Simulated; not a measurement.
**Single-point calculation of InSe**

System: InSe (R3m, 4 atoms in the cell).
Method: DFT, PBEsol, plane waves, PAW, no spin polarisation.

The structure derives from an entry of the Crystallography Open Database. The geometry comes from this level: r2scan-rvv10. It belongs to a series of runs on one base structure; here: kpoints.mp_grid.grid = [2, 2, 2]. Figures and captions count atoms from 1; the log counts them from 0 in places.

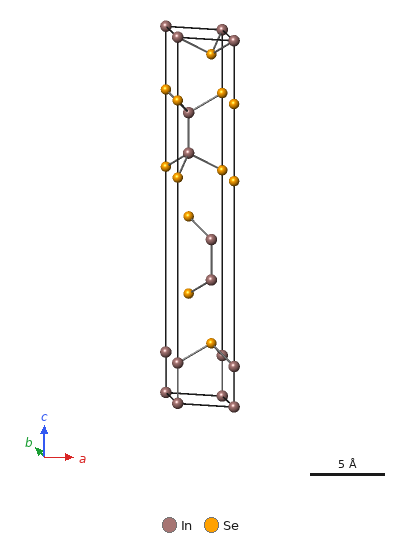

*The input geometry (ball-and-stick view of the cell 3 times as large as that of the calculation, set on its symmetry axes, seen slightly off an axis). An atom can appear more than once, as a periodic image.*

### Key numbers

- outcome: converged
- space group (tolerance 0.01 Å): R3m (160)
- electrons treated: 58
- free energy: −21899.8318 eV
- Fermi energy: 7.162 eV
- gap on the k-point mesh: 0.27 eV
- pressure: 2.31 GPa
- largest force (length of the vector): 0.240 eV/Å
- hardware: 4 threads of Arm Neoverse V2, 112 GiB of memory available, shared host
- wall time: 0.54 s (CPU time 1.6 s)
- peak memory: 0.36 GiB

### Notes

Settings chosen away from the usual ones: kpoints.mp_grid.grid = [2, 2, 2]. So coarse a mesh can miss the band edges, so the true gap of this method can be much smaller, or zero. The k-point mesh is coarse for a cell of this size, so the results may not be converged.

### Input file
```yaml
crystal:
  lattice:
    - [2.0105578949, 1.1607961418, 8.4106659994]
    - [-2.0105578949, 1.1607961418, 8.4106659994]
    - [0.0, -2.3215922836, 8.4106659994]
  atoms:
    - { symbol: In, position: [0.0004771579, 0.0004771579, 0.0004771579] }
    - { symbol: In, position: [0.1108703957, 0.1108703957, 0.1108703957] }
    - { symbol: Se, position: [0.6169580853, 0.6169580853, 0.6169580853] }
    - { symbol: Se, position: [0.8276943611, 0.8276943611, 0.8276943611] }
kpoints:
  mp_grid: { grid: [2, 2, 2] }
hamiltonian:
  xc: pbesol
scf:
  occupations: { method: fixed }
  n_extra_bands: 5
output:
  forces: true
  stress: true
  eigenvalues: true
```

Launch command:
```bash
dft run input.yaml --threads 4 --pin off --max-ram 3686MiB --backend cpu --events-out ev --progress --plain --runs-dir out
```

### Output
```
basis.fft_grid_basis auto: the FFT boxes are laid along the combinations [[1, 0, -1], [0, 1, -1], [0, 0, 1]] of the cell's own vectors, 4.021, 4.021 and 8.725 Å long. The dense box has 27×27×60 points. Along the cell's own vectors, as sized, it would have 60×60×60, 4.94 times as many. Of the 6 symmetry operations that the crystal satisfies within crystal.symmetry.tolerance (time reversal apart; of a slab, those that keep its plane) the dense box along the cell's own vectors carries 6, and the one as laid loses 4 of those. basis.fft_grid_basis: typed keeps the cell's own vectors: state it where this run's energies or levels are differenced outside the engine with another run's, or held beside a run that keeps those vectors.
scf.n_extra_bands = 5 over 29 filled bands (N_el = 58.0): the run solves 34 bands
Engine: dft, aarch64-unknown-linux-gnu
Pseudopotentials: kind: paw
Pseudopotential: In, paw, valence charge 13, recommended cutoff 420 eV (normal), In.paw
Pseudopotential: Se, paw, valence charge 16, recommended cutoff 420 eV (normal), Se.paw
Functional definition: PBEsol
  exchange = pbesol_x
  correlation = pbesol_c
Crystal: 4 atoms, lattice volume = 117.775 Å³
Basis set: ecut = 420 eV, 2309 PW (Γ), FFT grids on a1−a3, a2−a3, a3, exchange–correlation on 54×54×120 points (8 copies of the dense FFT grid, shifted against one another)
Bands: 34, of which v1, the nominal top of the filled ones, is band 29 counted from 1 (28 counted from 0)
Symmetry: 6 space group operations
Space group: R3m (ITA 160), of the structure as read, at distance tolerance 4.9e-5 Å
k-points: 4 of 8
Non-local potential: In, projectors of the file, l = 0: 2, l = 1: 2, l = 2: 2, l = 3: 2
Non-local potential: Se, projectors of the file, l = 0: 2, l = 1: 2, l = 2: 3, l = 3: 1
PAW form: soft (Blöchl's): semilocal exchange-correlation on the pseudo side does not see the compensation charge
PAW frozen core: In, regenerated for the run's functional, and the local potential with it (the file was generated under x = pbe(κ = 0.804, μ = 0.2195149727645171), c = pbe(β = 0.06672455060314922))
PAW frozen core: Se, regenerated for the run's functional, and the local potential with it (the file was generated under x = pbe(κ = 0.804, μ = 0.2195149727645171), c = pbe(β = 0.06672455060314922))
PAW one-centre angular grid: In, 590 points (default); XC on 64 Gauss nodes
PAW one-centre angular grid: Se, 590 points (default); XC on 64 Gauss nodes
Initial density: superposition of atomic densities (neutral atoms: chi_scale 0, normalization atom), corrected by the library's trained network
Initial wavefunctions: pseudopotential atomic-orbital guess
Functional: x = pbesol(κ = 0.804, μ = 0.12345679012345678), c = pbesol(β = 0.046)
SCF iter   1: F=—  HF=-21899.850602 eV  |F-HF|=—  |Δ(HF+E_count)|=         —  Δρ=7.72e-3  dr2=6.30e-2  ethr=1.77e-3  ⟨swp⟩=4.8  Hψ=497  notcnv=0  defer=12
preconditioner: auto → Resta (q_TF=auto, 2.424 Å⁻¹)  ε∞=3.6  [insulator: Δε(μ)=0.286 eV  Ē_g=13.114 eV  n_scr=30 (ndim 8)  ℏωp=21.1 eV  f_vac=0.090  ε∞_Penn≈3.6]
SCF iter   2: F=—  HF=-21899.834892 eV  |F-HF|=—  |Δ(HF+E_count)|=   1.57e-2  Δρ=3.89e-3  dr2=1.76e-2  ethr=1.09e-4  ⟨swp⟩=2.5  Hψ=214  notcnv=0  defer=12
SCF iter   3: F=—  HF=-21899.831757 eV  |F-HF|=—  |Δ(HF+E_count)|=   3.13e-3  Δρ=8.95e-4  dr2=1.77e-3  ethr=3.04e-5  ⟨swp⟩=2.5  Hψ=204  notcnv=0  defer=12
SCF iter   4: F=—  HF=-21899.831629 eV  |F-HF|=—  |Δ(HF+E_count)|=   1.28e-4  Δρ=3.28e-4  dr2=2.11e-4  ethr=3.05e-6  ⟨swp⟩=2.0  Hψ=256  notcnv=0  defer=12
SCF iter   5: F=—  HF=-21899.831752 eV  |F-HF|=—  |Δ(HF+E_count)|=   1.23e-4  Δρ=1.27e-4  dr2=2.96e-5  ethr=3.65e-7  ⟨swp⟩=2.0  Hψ=169  notcnv=0  defer=7
SCF iter   6: F=—  HF=-21899.831791 eV  |F-HF|=—  |Δ(HF+E_count)|=   3.89e-5  Δρ=2.68e-5  dr2=1.09e-6  ethr=5.11e-8  ⟨swp⟩=2.0  Hψ=168  notcnv=0  defer=4
SCF iter   7: F=—  HF=-21899.831794 eV  |F-HF|=—  |Δ(HF+E_count)|=   2.53e-6  Δρ=8.36e-6  dr2=1.04e-7  ethr=1.89e-9  ⟨swp⟩=2.0  Hψ=248  notcnv=0  defer=5
SCF iter   8: F=-21899.831794 eV  HF=-21899.831794 eV  |F-HF|=2.49e-8  |Δ(HF+E_count)|=   4.75e-8  Δρ=3.32e-6  dr2=2.07e-8  ethr=1.72e-10  ⟨swp⟩=10.2  Hψ=678  notcnv=0
SCF 1 converged in 8 iterations: F = -21899.831794 eV  dr2 = 2.07e-8
  greatest PAW one-centre occupation: 1.000 electrons in one spin orbital (limit 2), on the Se atom at site 3 (counted from 0), in its partial waves of l = 2
SCF converged after 8 iterations
Free energy (F): -21899.831794 eV
Harris-Foulkes:  -21899.831794 eV  (|F-HF|=2.49e-8)
Internal energy: -21899.831794 eV  (E = F + TS)
E sigma→0 (E₀):  -21899.831794 eV
Fermi energy:    7.162287 eV
--- Per-component energies (eV) ---
  E_band       = -916.181273
  E_kinetic    = 726.816887
  E_local      = -7949.023757  (includes V_loc(G=0)·N_el)
  E_nonlocal   = -448.978411
  E_hartree    = 3660.579680
  E_xc         = -633.394047
  E_vxc        = -395.672731  (∫ρ·V_xc dr)
  E_paw        = -11904.213670  (= ΣΔE_a)
  E_vpaw       = -170.478215  (= ΣTr[D̂ρ^β])
  E_aug_tail   = -0.001159  (compensation charges beyond the density's cutoff)
  E_ewald      = -5354.106024
  E_core_change = 2.488706  (= ΣΔE_core)
  E_smearing   = -0.000000  (= −TS)
  E_closure    = 0.000000  (closes the sum)
  Σ components = -21899.831794   (vs F -21899.831794, Δ=0.00e0)
--- Forces (eV/Å), atoms counted from 1 ---
  atom   1  In     0.00000000     0.00000000     0.22655956
  atom   2  In     0.00000000     0.00000000    -0.23951911
  atom   3  Se     0.00000000    -0.00000000    -0.18461866
  atom   4  Se    -0.00000000     0.00000000     0.19754523
  max |Σ_I F_I| component: 3.30e-5 eV/Å
--- Stress (GPa, compression-positive) ---
        3.663690       0.000000      -0.000000
        0.000000       3.663690       0.000000
       -0.000000       0.000000      -0.397209
  P = ⅓ Tr σ = 2.3101 GPa (23.101 kbar)
--- Band table (eV) ---
  k-point 0: bands = ["-40.1281", "-40.1107", "-40.1107", "-40.0989", "-40.0838", "-40.0838", "-40.0573", "-40.0573", "-40.0376", "-40.0376", "-7.7670", "-7.5531", "-7.5531", "-7.4551", "-7.4551", "-7.4519", "-7.4519", "-7.2863", "-7.2863", "-7.2732", "-6.3075", "-5.9067", "0.7532", "3.7230", "5.6010", "5.9165", "5.9165", "5.9988", "5.9988", "8.7029", "9.0705", "11.3580", "11.3580", "12.3422"]
  k-point 1: bands = ["-40.1280", "-40.1107", "-40.1107", "-40.0988", "-40.0839", "-40.0838", "-40.0573", "-40.0570", "-40.0376", "-40.0373", "-7.8535", "-7.7354", "-7.7054", "-7.5564", "-7.4842", "-7.3835", "-7.3779", "-7.3458", "-7.2908", "-7.1336", "-5.0607", "-4.8893", "0.6445", "1.4964", "3.6493", "4.7649", "4.8708", "4.9471", "5.4572", "8.2302", "9.0339", "10.7363", "11.0291", "11.8070"]
  k-point 2: bands = ["-40.1280", "-40.1107", "-40.1107", "-40.0987", "-40.0839", "-40.0838", "-40.0573", "-40.0570", "-40.0376", "-40.0373", "-7.8475", "-7.7426", "-7.7041", "-7.5569", "-7.4841", "-7.3832", "-7.3779", "-7.3469", "-7.2905", "-7.1339", "-4.9854", "-4.9660", "0.6998", "1.3880", "3.8809", "4.5178", "4.6895", "5.1572", "5.6008", "8.2438", "9.0130", "10.3712", "10.6549", "11.3937"]
  k-point 3: bands = ["-40.1281", "-40.1107", "-40.1107", "-40.0989", "-40.0838", "-40.0838", "-40.0573", "-40.0573", "-40.0376", "-40.0376", "-7.7671", "-7.5533", "-7.5533", "-7.4551", "-7.4551", "-7.4518", "-7.4518", "-7.2862", "-7.2862", "-7.2780", "-6.1666", "-6.0604", "1.0892", "2.8372", "5.8379", "5.8379", "6.0849", "6.0849", "7.1623", "7.4286", "9.1115", "11.2759", "11.2759", "12.6378"]
```

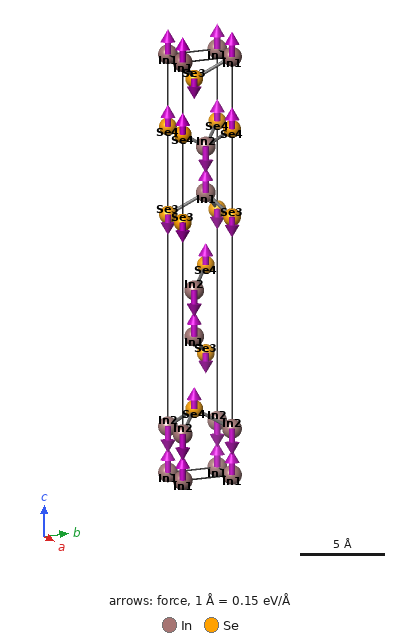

*Forces on the atoms as pink arrows (ball-and-stick view of the cell 3 times as large as that of the calculation, set on its symmetry axes, seen slightly off an axis; atoms are numbered from 1 in the order of the input).*

The largest act on In2 (0.24 eV/Å); In1 (0.23 eV/Å); Se4 (0.20 eV/Å); Se3 (0.18 eV/Å). 
